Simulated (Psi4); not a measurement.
**CuF (fluorocopper) at M06-L/def2-TZVPP**

What is the energy change on altering one bond length of CuF (fluorocopper) at M06-L/def2-TZVPP? 

Program for the calculation: Psi4 1.11.

5 further runs of the same task are left out: 5 that didn't finish.

**What was measured.**

NIST CCCBDB quotes, for the gas: dipole moment 5.77 D.

How close the calculation comes is told below.

## 1. The molecule

The species is CuF (2 atoms), meant as a singlet with charge 0. As SMILES, `[F][Cu]`. The coordinates come from a PBE0-D4/def2-TZVP relaxation.

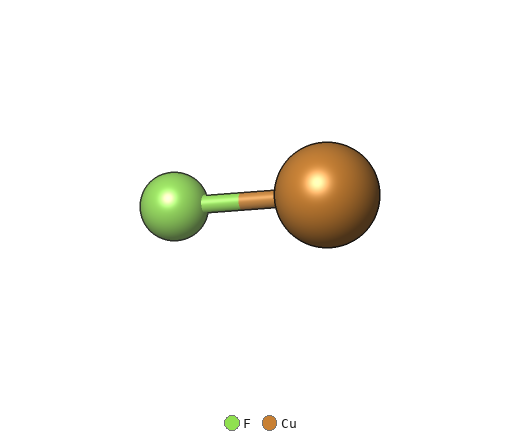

The structure, seen from a chosen angle (fluorine green, copper orange).

## 2. Energy and forces at M06-L/def2-TZVPP

Contents of cuf.xyz:

```xyz
2
CuF
F      0.751010    -0.268940     0.377080
Cu    -0.751010     0.268940    -0.377080
```

Contents of run.py:

```python
import psi4

psi4.set_memory(2200000000)
psi4.set_num_threads(1)
psi4.set_output_file('cuf.out', False)

with open('cuf.xyz') as f:
    atoms = ''.join(f.readlines()[2:])
mol = psi4.geometry('0 1\n' + atoms + 'symmetry c1\nno_reorient\nno_com')

psi4.set_options({
    'basis': 'def2-TZVPP',
    'reference': 'rks',
    'puream': True,
    'e_convergence': 1e-09,
    'd_convergence': 1e-08,
    'scf_type': 'pk',
    'dft_radial_points': 99,
    'dft_spherical_points': 590,
})

energy_value, wavefunction = psi4.gradient('m06-l', molecule=mol, return_wfn=True)
print('gradient / Eh bohr^-1')
print(energy_value.np.round(6))
print(f'energy = {wavefunction.energy():.10f} Eh')
```

Started as:

```console
$ python run.py
```

cuf.out:

```text
[...]
  Running in c1 symmetry.
[...]
  Nuclear repulsion =   78.265944935116735
[...]
  Multiplicity = 1
[...]
  Nalpha       = 19
  Nbeta        = 19
[...]
    Number of basis functions: 95
[...]
   @RKS iter   1: -1737.29714394490338    6.01630e-01   4.56123e-02 DIIS/ADIIS
[...]
   @RKS iter  15: -1740.33595486395552   -1.36424e-12   1.00525e-09 DIIS
[...]
    Orbital Energies [Eh]
    ---------------------
    Doubly Occupied:
       1A   -322.427079     2A    -38.729401     3A    -33.844156
       4A    -33.844156     5A    -33.843888     6A    -24.399388
       7A     -4.320312     8A     -2.776742     9A     -2.770808
      10A     -2.770808    11A     -1.039429    12A     -0.342245
      13A     -0.301413    14A     -0.301413    15A     -0.240162
      16A     -0.240161    17A     -0.222910    18A     -0.222910
      19A     -0.220344
[...]
  @RKS Final Energy: -1740.33595486395552
   => Energetics <=
    Nuclear Repulsion Energy =             78.2659449351167353
    One-Electron Energy =               -2583.6404958580128550
    Two-Electron Energy =                 842.6861747356742853
    DFT Exchange-Correlation Energy =     -77.6475786767337013
    Empirical Dispersion Energy =           0.0000000000000000
    VV10 Nonlocal Energy =                  0.0000000000000000
    Total Energy =                      -1740.3359548639555214
[...]
 Multipole Moments:
 ------------------------------------------------------------------------------------
     Multipole            Electronic (a.u.)      Nuclear  (a.u.)        Total (a.u.)
 ------------------------------------------------------------------------------------
 L = 1.  Multiply by 2.5417464519 to convert [e a0] to [Debye]
 Dipole X            :         26.7399605          -28.3840643           -1.6441039
 Dipole Y            :         -9.5756980           10.1644589            0.5887609
 Dipole Z            :         13.4260586          -14.2515585           -0.8254999
 Magnitude           :                                                    1.9316229
[...]
  -Total Gradient:
     Atom            X                  Y                   Z
    ------   -----------------  -----------------  -----------------
       1        0.005596275640    -0.002004051039     0.002809874193
       2       -0.005239545570     0.001876304445    -0.002630761059
[...]
```

On the terminal:

```text
gradient / Eh bohr^-1
[[ 0.005596 -0.002004  0.00281 ]
 [-0.00524   0.001876 -0.002631]]
energy = -1740.3359548640 Eh
```

It took 44 s on 1 thread of Intel Xeon at 2.50GHz (Skylake/Cascade Lake), shared host; peak memory 1 GiB.

## 3. The distorted shape: a single-point energy at M06-L/def2-TZVPP

Contents of job.json:

```json
{
 "schema_name": "qcschema_input",
 "schema_version": 1,
 "molecule": {
  "schema_name": "qcschema_molecule",
  "schema_version": 2,
  "symbols": ["F", "Cu"],
  "geometry": [2.83834596, -1.0164251, 1.42512562, -1.41920322, 0.50822294, -0.71257793],
  "molecular_charge": 0,
  "molecular_multiplicity": 1,
  "fix_symmetry": "c1"
 },
 "driver": "energy",
 "model": {
  "method": "m06-l",
  "basis": "def2-TZVPP"
 },
 "keywords": {
  "puream": true,
  "e_convergence": 1e-09,
  "d_convergence": 1e-08,
  "scf_type": "pk",
  "dft_radial_points": 99,
  "dft_spherical_points": 590
 }
}
```

Started as:

```console
$ psi4 --qcschema job.json -n 1 --memory 2200MB
```

stdout:

```text
[...]
  Running in c1 symmetry.
[...]
  Nuclear repulsion =   52.178034400808798
[...]
  Multiplicity = 1
[...]
  Nalpha       = 19
  Nbeta        = 19
[...]
    Number of basis functions: 95
[...]
   @RKS iter   1: -1736.76740132337841    7.81875e-01   4.66679e-02 ADIIS/DIIS
[...]
   @RKS iter  17: -1740.25271413110499   -2.27374e-13   5.58087e-09 DIIS
[...]
    Orbital Energies [Eh]
    ---------------------
    Doubly Occupied:
       1A   -322.445218     2A    -38.740416     3A    -33.856376
       4A    -33.856376     5A    -33.854246     6A    -24.353112
       7A     -4.334030     8A     -2.787813     9A     -2.787813
      10A     -2.786056    11A     -0.966549    12A     -0.263173
      13A     -0.261800    14A     -0.261800    15A     -0.260879
      16A     -0.260879    17A     -0.239692    18A     -0.219186
      19A     -0.219186
[...]
  @RKS Final Energy: -1740.25271413110499
   => Energetics <=
    Nuclear Repulsion Energy =             52.1780344008087980
    One-Electron Energy =               -2531.5537860552640268
    Two-Electron Energy =                 816.7150269615065099
    DFT Exchange-Correlation Energy =     -77.5919894381563040
    Empirical Dispersion Energy =           0.0000000000000000
    VV10 Nonlocal Energy =                  0.0000000000000000
    Total Energy =                      -1740.2527141311049945
[...]
 Multipole Moments:
 ------------------------------------------------------------------------------------
     Multipole            Electronic (a.u.)      Nuclear  (a.u.)        Total (a.u.)
 ------------------------------------------------------------------------------------
 L = 1.  Multiply by 2.5417464519 to convert [e a0] to [Debye]
 Dipole X            :          0.0000000           -0.0000000            0.0000000
 Dipole Y            :         -0.0000000            0.0000000           -0.0000000
 Dipole Z            :         -3.9058186            0.9410199           -2.9647986
 Magnitude           :                                                    2.9647986
[...]
```

The result, in JSON:

```text
{
 "driver": "energy",
 "model": {
  "method": "m06-l",
  "basis": "def2-TZVPP"
 },
 "success": true,
 "return_result": -1740.252714131105,
 "properties": {
  "calcinfo_nbasis": 95,
  "calcinfo_nmo": 95,
  "calcinfo_nalpha": 19,
  "calcinfo_nbeta": 19,
  "calcinfo_natom": 2,
  "nuclear_repulsion_energy": 52.1780344008088,
  "return_energy": -1740.252714131105,
  "scf_one_electron_energy": -2531.553786055264,
  "scf_two_electron_energy": 816.7150269615065,
  "scf_xc_energy": -77.5919894381563,
  "scf_dipole_moment": [5.890852162642563e-13, -6.261823829234208e-13, -2.964798644521096],
  "scf_total_energy": -1740.252714131105,
  "scf_iterations": 17
 }
}
```

Wall time 23 s (1 thread of Intel Xeon at 2.50GHz (Skylake/Cascade Lake), shared host); peak memory 0.94 GiB.

## 4. Summary of results

At M06-L/def2-TZVPP:

```
                                                          quantity           value
                                         first shape: total energy  -1740.33595 Eh
                                        first shape: dipole moment          4.91 D
                                          first shape: HOMO energy        -6.00 eV
                                          first shape: LUMO energy        -3.34 eV
                                        first shape: HOMO–LUMO gap         2.65 eV
                             first shape: largest force on an atom      0.338 eV/Å
                                     distorted shape: total energy  -1740.25271 Eh
                                    distorted shape: dipole moment          7.54 D
                                      distorted shape: HOMO energy        -5.96 eV
                                      distorted shape: LUMO energy        -4.76 eV
                                    distorted shape: HOMO–LUMO gap         1.20 eV
energy change with the F1–Cu2 bond stretched from 1.765 to 2.647 Å        2.265 eV
```

In words: With the F1–Cu2 bond stretched from 1.765 to 2.647 Å the energy rises by 2.27 eV (52 kcal/mol). The first shape isn't relaxed at this level, so the change isn't measured from a minimum. A restricted reference can't describe the breaking bond well at this length. The largest force (first shape) is 0.34 eV/Å: the shape isn't a stationary point for this species at this level. Experiment gives 5.77 D for the dipole moment (NIST CCCBDB), so the computed value is 0.86 D (15 %) too low.
